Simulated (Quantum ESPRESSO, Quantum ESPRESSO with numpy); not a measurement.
# What limits the mobility in BaO2

Wanted: Fröhlich constants, polaron energies and a first estimate of mobilities in BaO2. The cell was relaxed beforehand at this level; its volume lies 18.0 % under that of the starting entry.

Main program and level: Quantum ESPRESSO 7.5; DFT LDA, scalar-relativistic, plane waves, GBRV ultrasoft pseudopotentials.

### 1. Set-up

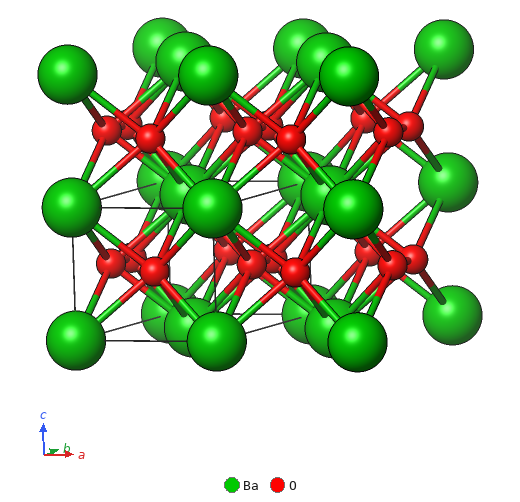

Start, viewed slightly off an axis; barium green, oxygen red. 2×1×2 cells are drawn. This picture shows the conventional cell, with its axes. Some periodic images of atoms are drawn too.

As a file:

```cif
data_structure
_symmetry_space_group_name_H-M 'Cmmm'
_symmetry_Int_Tables_number 65
_cell_length_a 3.9085
_cell_length_b 6.8165
_cell_length_c 3.4601
_cell_angle_alpha 90.000
_cell_angle_beta 90.000
_cell_angle_gamma 90.000
_cell_volume 92.19
loop_
_atom_site_label
_atom_site_type_symbol
_atom_site_symmetry_multiplicity
_atom_site_Wyckoff_symbol
_atom_site_fract_x
_atom_site_fract_y
_atom_site_fract_z
_atom_site_occupancy
Ba1 Ba 2 a 0.00000 0.00000 0.00000 1
O1 O 4 j 0.50000 0.10866 0.50000 1
```

### 2. Ground state

The self-consistent density of the unstrained cell, on which its band runs build.

Input file scf.in:

```
 &control
    calculation='scf',
    prefix='x',
    outdir='./tmp',
    pseudo_dir='./pseudo',
    tprnfor=.true.,
    tstress=.true.,
 /
 &system
    ibrav=0,
    nat=3,
    ntyp=2,
    ecutwfc=45.0,
    ecutrho=270.0,
    occupations='fixed',
    nbnd=13,
 /
 &electrons
    conv_thr=1.0d-12,
    mixing_beta=0.7,
    electron_maxstep=100,
 /
ATOMIC_SPECIES
 Ba    137.3270  Ba.upf
 O      15.9990  O.upf
CELL_PARAMETERS angstrom
     1.954274262   -3.408227219    0.000000000
     1.954274262    3.408227219    0.000000000
     0.000000000    0.000000000    3.460118279
ATOMIC_POSITIONS crystal
 Ba     0.000000000   0.000000000   0.000000000
 O      0.391342786   0.608657214   0.500000000
 O      0.608657214   0.391342786   0.500000000
K_POINTS automatic
 8 8 6 0 0 0
```

Command:

```console
$ OMP_NUM_THREADS=1 mpirun -n 4 pw.x -nk 4 -in scf.in > scf.out
```

What it wrote:

```text
Program PWSCF v.7.5

     This program is part of the open-source Quantum ESPRESSO suite
     for quantum simulation of materials; please cite
         "P. Giannozzi et al., J. Phys.:Condens. Matter 21 395502 (2009);
         "P. Giannozzi et al., J. Phys.:Condens. Matter 29 465901 (2017);
         "P. Giannozzi et al., J. Chem. Phys. 152 154105 (2020);
     in publications or presentations arising from this work. More details at

     Message from routine setup:
[...]
Computing stress (Cartesian axis) and pressure

     negative rho (up, down):  8.786E-02 0.000E+00
          total   stress  (Ry/bohr**3)                   (kbar)     P=        0.58
   0.00000429   0.00000000   0.00000000            0.63        0.00        0.00
   0.00000000   0.00000248   0.00000000            0.00        0.37        0.00
   0.00000000   0.00000000   0.00000513            0.00        0.00        0.75

     Writing all to output data dir ./tmp/x.save/ :
     XML data file, charge density, pseudopotentials, collected wavefunctions

   JOB DONE.
[key lines of the parts left out:]
!    total energy              =    -135.03137125 Ry
convergence has been achieved in  14 iterations
```

Wall time 11 s (4 MPI ranks of Arm Neoverse V1, shared host); peak memory 0.09 GiB; 44 s of CPU time.

A gap read on the k-mesh alone can miss the band edges.

Numbers from this step:

| Item | Value |
| --- | --- |
| free energy | -1837.1954 eV |
| energy per atom | -612.3985 eV |
| volume per atom | 15.36 Å³ |
| pressure | 0.05833 GPa |
| gap on the ground-state mesh | 1.655 eV |

At this level the gap is 1.66 eV on the k-mesh of the self-consistent run, which can miss the band edges.

### 3. Curvature at the band edges

Central differences along 13 directions give the curvature at each extremum. Two step lengths are used, which the caption names.

Input file bands.in:

```
 &control
  verbosity = 'high'
    calculation='bands',
    prefix='x',
    outdir='./tmp',
    pseudo_dir='./pseudo',
 /
 &system
  nbnd = 20
    ibrav=0,
    nat=3,
    ntyp=2,
    ecutwfc=45.0,
    ecutrho=270.0,
    occupations='fixed',
 /
 &electrons
  diago_full_acc = .true.
  diago_thr_init = 1.0d-9
    conv_thr=1.0d-12,
    mixing_beta=0.7,
    electron_maxstep=100,
 /
ATOMIC_SPECIES
 Ba    137.3270  Ba.upf
 O      15.9990  O.upf
CELL_PARAMETERS angstrom
     1.954274262   -3.408227219    0.000000000
     1.954274262    3.408227219    0.000000000
     0.000000000    0.000000000    3.460118279
ATOMIC_POSITIONS crystal
 Ba     0.000000000   0.000000000   0.000000000
 O      0.391342786   0.608657214   0.500000000
 O      0.608657214   0.391342786   0.500000000
K_POINTS crystal
 265
   0.000000000  0.000000000  0.000000000 1
   0.002488259  0.002488259  0.000000000 1
  -0.004339490  0.004339490  0.000000000 1
   0.000000000  0.000000000  0.004405559 1
  -0.001309018  0.004827948  0.000000000 1
   0.004827948 -0.001309018  0.000000000 1
   0.001759465  0.001759465  0.003115201 1
   0.001759465  0.001759465 -0.003115201 1
      [... 257 more points cut here ...]
```

Command:

```console
$ OMP_NUM_THREADS=1 mpirun -n 4 pw.x -nk 4 -in bands.in > bands.out
```

What it wrote:

```text
[banner, memory and clock lines left out]
Program PWSCF v.7.5

     Atomic positions and unit cell read from directory:
     ./tmp/x.save/

     Message from routine setup:
     using ibrav=0 with symmetry is DISCOURAGED, use correct ibrav instead

     G-vector sticks info

     bravais-lattice index     =            0
     lattice parameter (alat)  =       7.4243  a.u.
     unit-cell volume          =     311.0510 (a.u.)^3
     number of atoms/cell      =            3
     number of atomic types    =            2
     number of electrons       =        22.00
[...]
17.9178  18.0058  18.7081  18.7328

          k = 0.0000 0.0050 0.0000 (  1579 PWs)   bands (ev):

[...]
17.9172  18.0055  18.7077  18.7319

          k = 0.0000 0.0000 0.0050 (  1583 PWs)   bands (ev):

[...]
17.9177  18.0052  18.6885  18.7529

     [... levels at further points cut ...]
          k = 0.0108-0.0108-0.0108 (  1582 PWs)   bands (ev):

   -16.9607 -11.0989  -4.2654  -1.7704  -1.3415  -1.2840   3.0457   5.9998
     6.5024   7.7439   9.5150  11.3529  14.3371  14.5821  15.7565  16.2242
    17.9198  18.0110  18.6510  18.7773

     XML data file, pseudopotentials, collected wavefunctions
```

It took 21 s on 4 MPI ranks; peak memory 0.08 GiB.

This step gave:

* gap: 1.656 eV
* least direct gap at the extrema: 1.83 eV

Principal masses from central differences at 0.008 and 0.03 1/Å; none where several bands meet, where no mass tensor could be fitted or where the gap at the point is too small for a parabola; 0.04 and 0.08 1/Å away from Γ, extrapolated to zero step, since the plane-wave count jumps with k. Band extrema:

| band | point | k1 | k2 | k3 | valleys in the zone | degeneracy | E - E_VBM (eV) | direct gap there (eV) | m1 (m_e) | m2 (m_e) | m3 (m_e) | DOS mass of one valley (m_e) | conductivity mass (m_e) | non-parabolicity (1/eV) |
| --- | --- | --- | --- | --- | --- | --- | --- | --- | --- | --- | --- | --- | --- | --- |
| conduction | Γ | 0 | 0 | 0 | 1 | 1 | 1.656 | 1.83 | 0.357 | 0.583 | 1.02 | 0.596 | 0.545 | - |
| conduction | T | -0.5 | 0.5 | -0.5 | 1 | 1 | 2.468 | 2.468 | 0.325 | 0.46 | 0.828 | 0.498 | 0.464 | - |
| conduction | S | 0 | -0.5 | 0 | 2 | 1 | 2.632 | 3.026 | 0.32 | 0.542 | 0.829 | 0.524 | 0.486 | - |
| valence | T | -0.5 | 0.5 | -0.5 | 1 | 1 | 0 | 2.468 | 0.462 | 1 | 6.39 | 1.44 | 0.904 | - |
| valence | Γ | 0 | 0 | 0 | 1 | 1 | -0.1745 | 1.83 | 1.6 | 1.65 | 7.39 | 2.69 | 2.2 | - |

The refined gap is 1.656 eV, within a few meV of the value on the ground-state mesh. Spin–orbit coupling is left out, and with these heavy atoms it can move the edges and change the masses.

### 4. Deformation potentials

Levels of different cells share no zero. Differences between bands need none; single edges are taken against the potential at the nuclei.

This step: DFT LDA, scalar-relativistic, plane waves, GBRV ultrasoft pseudopotentials (Quantum ESPRESSO with numpy post-processing).

Numbers from this step:

```
modulus for uniform scaling (Voigt)     : 86.8 GPa
conduction volume potential             : 1.918 eV, from the electrostatic potential at the nuclei
valence volume potential                : 1.694 eV, from the electrostatic potential at the nuclei
longitudinal constants                  : 207.5, 78.8, 205.4 GPa, along x, y and z of the run's Cartesian frame, ions relaxed
effective acoustic potentials           : 2.04, 4.39 eV, electrons and holes, as the scattering model takes them: the volume part, with a shear part where a uniaxial potential or b and d were obtained; below cubic symmetry the r.m.s. over the strain directions that were run, each counted once
bulk modulus                            : 50.2 GPa
volume deformation potential of the gap : 0.224 eV, dE_gap/dlnV
pressure coefficient of the gap         : -81.3 meV/GPa
```

Central differences at +-0.01; hydro per unit volume strain; mean over a degenerate set; potential at the nuclei: smooth potential under a Gaussian of 0.2 Å, mean over atoms; neither reference gives absolute potentials. Deformation, by row:

```csv
strain,band,point,kx (Å⁻¹),ky (Å⁻¹),kz (Å⁻¹),"dE/d(strain), from the electrostatic potential at the nuclei (eV)",the same from the deepest semicore band (eV),lowest branch less the mean (eV),highest branch less the mean (eV)
hydro,conduction,Γ,0,0,0,1.918,-,-,-
hydro,valence,T,0,0.922,-0.908,1.694,-,-,-
xx,conduction,Γ,0,0,0,1.863,-,-,-
xx,valence,T,0,0.922,-0.908,3.757,-,-,-
yy,conduction,Γ,0,0,0,2.806,-,-,-
yy,valence,T,0,0.922,-0.908,-3.971,-,-,-
zz,conduction,Γ,0,0,0,1.065,-,-,-
zz,valence,T,0,0.922,-0.908,5.296,-,-,-
```

One per cent more volume, by uniform scaling, moves the gap of 1.66 eV by +2 meV.

### 5. Linear response at Γ

Polar scattering is set by the two dielectric constants and the longitudinal optical modes, which linear response at the zone centre gives.

This step: DFT LDA, scalar-relativistic, plane waves, GBRV ultrasoft pseudopotentials (Quantum ESPRESSO 7.5).

Input file ph.in:

```
phonons
 &inputph
    prefix='x',
    outdir='./tmp',
    fildyn='g.dyn',
    tr2_ph=1.0d-16,
    epsil=.true.,
 /
0.000000000 0.000000000 0.000000000
```

scf.in is that of step 2.

Command:

```console
$ OMP_NUM_THREADS=1 mpirun -n 4 ph.x -nk 4 -in ph.in > ph.out
```

What it wrote:

```text
[banner, memory and clock lines left out]
Program PHONON v.7.5

     ./tmp/x.save/

     IMPORTANT: XC functional enforced from input :
     Exchange-correlation= PZ
                           (   1   1   0   0   0   0   0)
     Any further DFT definition will be discarded
     Please, verify this is what you really want

     G-vector sticks info

     Check: negative core charge=   -0.000002

     negative rho (up, down):  8.786E-02 0.000E+00
     Reading collected, re-writing distributed wavefunctions in ./tmp/

     Number and degeneracy of irreps per q-point
[...]
Mode symmetry, D_2h (mmm)  point group:

     freq (   1-   1) =         -7.3  [cm-1]   --> B_1u            I
     freq (   2-   2) =         -7.2  [cm-1]   --> B_3u            I
     freq (   3-   3) =         -6.6  [cm-1]   --> B_2u            I
     freq (   4-   4) =         60.1  [cm-1]   --> B_3u            I
     freq (   5-   5) =        181.9  [cm-1]   --> B_1u            I
     freq (   6-   6) =        182.8  [cm-1]   --> B_1g            R
     freq (   7-   7) =        214.2  [cm-1]   --> B_2u            I
     freq (   8-   8) =        265.9  [cm-1]   --> B_2g            R
     freq (   9-   9) =        876.2  [cm-1]   --> A_g             R
```

The job ended after 3.6 min (4 MPI ranks; peak memory 0.14 GiB; 14 min of CPU time).

ε∞:

```
4.33 0.00 0.00
0.00 4.11 0.00
0.00 0.00 4.13
```

Born charge (rows field, columns displacement), before the sum rule (e), principal values of the symmetric part by kind of site:

```
atom  atoms with these values    low  middle   high   mean
 Ba1                        1   2.35    3.13   3.34   2.94
  O2                        2  -1.67   -1.57  -1.18  -1.47
```

In full for Ba1:

```
3.34 0.00 0.00
0.00 2.35 0.00
0.00 0.00 3.13
```

Normalised displacements of the dynamical-matrix file; no sum rule. Modes at Γ, with each element's share of the kinetic energy (negative means imaginary):

```csv
mode,frequency (cm⁻¹),symmetry,Ba %,O %
1,-7.3,B_1u I,81,19
2,-7.2,B_3u I,80,20
3,-6.6,B_2u I,81,19
4,60.1,B_3u I,20,80
5,181.9,B_1u I,19,81
6,182.8,B_1g R,0,100
7,214.2,B_2u I,19,81
8,265.9,B_2g R,0,100
9,876.2,A_g R,0,100
```

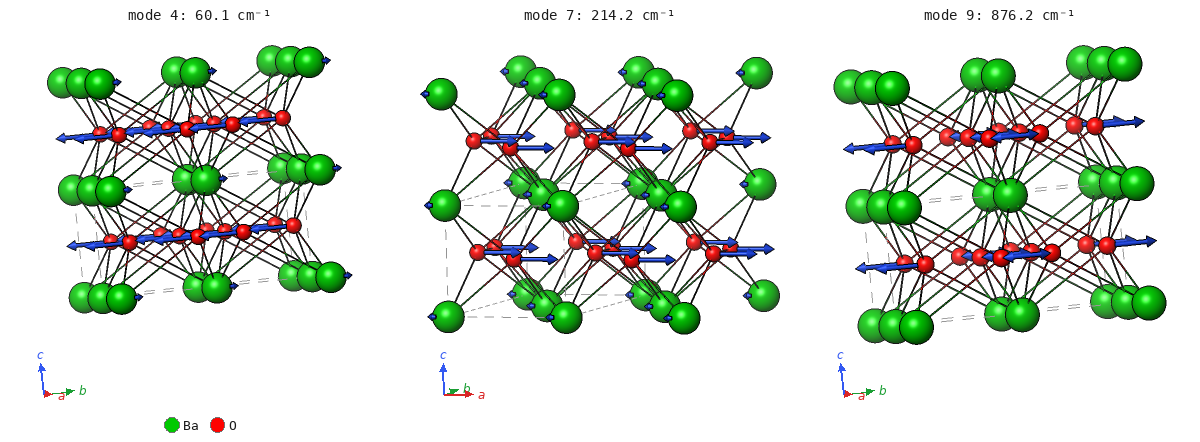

Displacement patterns of modes 4, 7 and 9 at Γ; arrows are exaggerated. 2×1×2 conventional cells are drawn. Some periodic images of atoms are drawn too.

### 6. Modes, infrared intensities and the static constant

The dynamical matrix is diagonalised with the sum rule, and the modes' dipoles give the ionic part of the static constant.

Input file dynmat.in:

```
 &input
    fildyn='g.dyn',
    asr='simple',
    fileig='dynmat.eig',
    lperm=.true.,
 /
```

Command:

```console
$ dynmat.x -in dynmat.in > dynmat.out
```

What it wrote:

```text
[banner, memory and clock lines left out]
Program DYNMAT v.7.5

     Reading Dynamical Matrix from file g.dyn
     ...Force constants read
     ...epsilon and Z* read
     A direction for q was not specified:TO-LO splitting will be absent

     Polarizability (A^3 units)
     multiply by 0.484824 for Clausius-Mossotti correction
        12.221633    0.000000    0.000000
        -0.000000   11.389848    0.000000
         0.000000    0.000000   11.466880

     IR activities are in (D/A)^2/amu units

# mode   [cm-1]    [THz]      IR
    1     -0.00   -0.0000    0.0000
[...]
... with zone-center polar mode contributions
[...]
0.000000   65.017102   -0.000000
         0.000000   -0.000000   16.263558

00    -0.000000   0.000000   )
 (  0.000000   0.000000     0.000000   0.000000    -0.707107   0.000000   )
 (  0.000000   0.000000     0.000000   0.000000     0.707107   0.000000   )
     freq (    9) =      26.270525 [THz] =     876.290391 [cm-1]
 ( -0.000000   0.000000     0.000000   0.000000     0.000000   0.000000   )
 (  0.000000   0.000000     0.707107   0.000000     0.000000   0.000000   )
 (  0.000000   0.000000    -0.707107   0.000000     0.000000   0.000000   )
 **************************************************************************
```

Wall time 0.45 s (1 thread); peak memory 0.14 GiB.

Unit eigenvectors of the mass-weighted matrix after the sum rule; no LO-TO term. Modes at Γ, with each element's share of the kinetic energy:

```
mode  frequency (cm⁻¹)  symmetry  Ba %  O %
   1               0.0    B_1u I    81   19
   2               0.0    B_3u I    81   19
   3               0.0    B_2u I    81   19
   4              61.2    B_3u I    19   81
   5             182.3    B_1u I    19   81
   6             183.2    B_1g R     0  100
   7             214.5    B_2u I    19   81
   8             266.2    B_2g R     0  100
   9             876.3     A_g R     0  100
```

Each mode apart, no LO-TO term. Infrared lines, with heights relative to the strongest:

```
position (cm⁻¹)   label  IR intensity, relative
             61  B_3u I                      50
            182  B_1u I                      88
            183  B_1g R                     0.0
            214  B_2u I                     100
            266  B_2g R                     0.0
            876   A_g R                     0.0
```

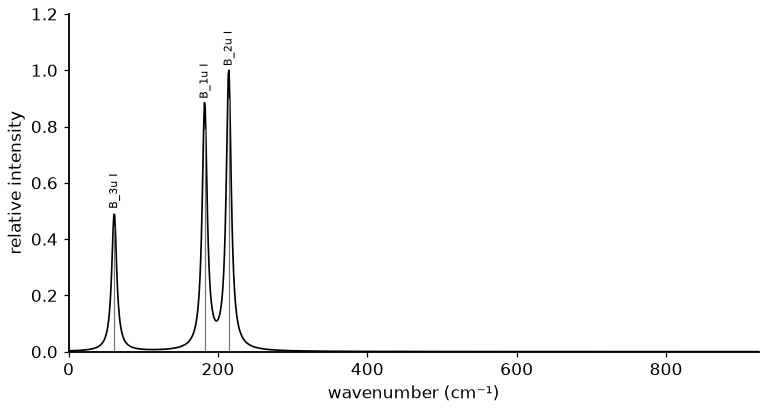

The infrared spectrum, broadened with Lorentzians of width 8 cm⁻¹; bars mark the lines.

ε₀ (ions relaxed, fixed cell):

```
14.32  0.00  0.00
 0.00 65.02  0.00
 0.00  0.00 16.26
```

### 7. Zone-centre modes with the field of longitudinal waves

Input file dynmat.in:

```
 &input
    fildyn='g.dyn',
    asr='simple',
    fileig='dynmat.eig',
    q(1)=1.0,
    q(2)=0.0,
    q(3)=0.0,
 /
```

Command:

```console
$ dynmat.x -in dynmat.in > dynmat.out
```

What it wrote:

```text
[banner, memory and clock lines left out]
Program DYNMAT v.7.5

     Reading Dynamical Matrix from file g.dyn
     ...Force constants read
     ...epsilon and Z* read

     Polarizability (A^3 units)
     multiply by 0.484824 for Clausius-Mossotti correction
        12.221633    0.000000    0.000000
        -0.000000   11.389848    0.000000
         0.000000    0.000000   11.466880

     IR activities are in (D/A)^2/amu units

# mode   [cm-1]    [THz]      IR
    1     -0.00   -0.0000    0.0000
    2      0.00    0.0000    0.0000
    3      0.00    0.0000    0.0000
[...]
freq (    7) =       7.979404 [THz] =     266.164269 [cm-1]
 (  0.000000   0.000000     0.000000   0.000000    -0.000000   0.000000   )
 ( -0.000000   0.000000    -0.000000   0.000000    -0.707107   0.000000   )
 (  0.000000   0.000000    -0.000000   0.000000     0.707107   0.000000   )
     freq (    8) =      11.689839 [THz] =     389.931070 [cm-1]
[...]
freq (    9) =      26.270525 [THz] =     876.290391 [cm-1]
[...]
(  0.000000   0.000000    -0.707107   0.000000     0.000000   0.000000   )
 (  0.000000   0.000000     0.707107   0.000000     0.000000   0.000000   )
 **************************************************************************
```

The job ended after 0.45 s (1 thread; peak memory 0.14 GiB).

### 8. Zone-centre modes with the field of longitudinal waves

Input file dynmat.in:

```
 &input
    fildyn='g.dyn',
    asr='simple',
    fileig='dynmat.eig',
    q(1)=0.0,
    q(2)=0.0,
    q(3)=1.0,
 /
```

Command:

```console
$ dynmat.x -in dynmat.in > dynmat.out
```

What it wrote:

```text
[banner, memory and clock lines left out]
Program DYNMAT v.7.5

     Reading Dynamical Matrix from file g.dyn
     ...Force constants read
     ...epsilon and Z* read

     Polarizability (A^3 units)
     multiply by 0.484824 for Clausius-Mossotti correction
        12.221633    0.000000    0.000000
        -0.000000   11.389848    0.000000
         0.000000    0.000000   11.466880

     IR activities are in (D/A)^2/amu units

# mode   [cm-1]    [THz]      IR
    1     -0.00   -0.0000    0.0000
    2      0.00    0.0000    0.0000
    3      0.00    0.0000    0.0000
[...]
freq (    7) =       7.979404 [THz] =     266.164269 [cm-1]
 ( -0.000000   0.000000     0.000000   0.000000    -0.000000   0.000000   )
 (  0.000000   0.000000    -0.000000   0.000000    -0.707107   0.000000   )
 (  0.000000   0.000000    -0.000000   0.000000     0.707107   0.000000   )
     freq (    8) =      10.849314 [THz] =     361.894164 [cm-1]
[...]
freq (    9) =      26.270525 [THz] =     876.290391 [cm-1]
[...]
( -0.000000   0.000000    -0.707107   0.000000     0.000000   0.000000   )
 ( -0.000000   0.000000     0.707107   0.000000     0.000000   0.000000   )
 **************************************************************************
```

Elapsed: 0.45 s, on 1 thread; peak memory 0.14 GiB.

[end of part 1 of 2]

[Launcher and loader lines and one remark on files are left out of these logs.]

[Logs are printed without paths, hosts, clocks, repeated set-up lines and the standing remarks that a program may print on its own settings, such as how far it seeks lower states.]

[Hosts, paths, dates, database ids (printed as entryN), source tags and the programs' standing remarks are cut or masked in the printed files.]
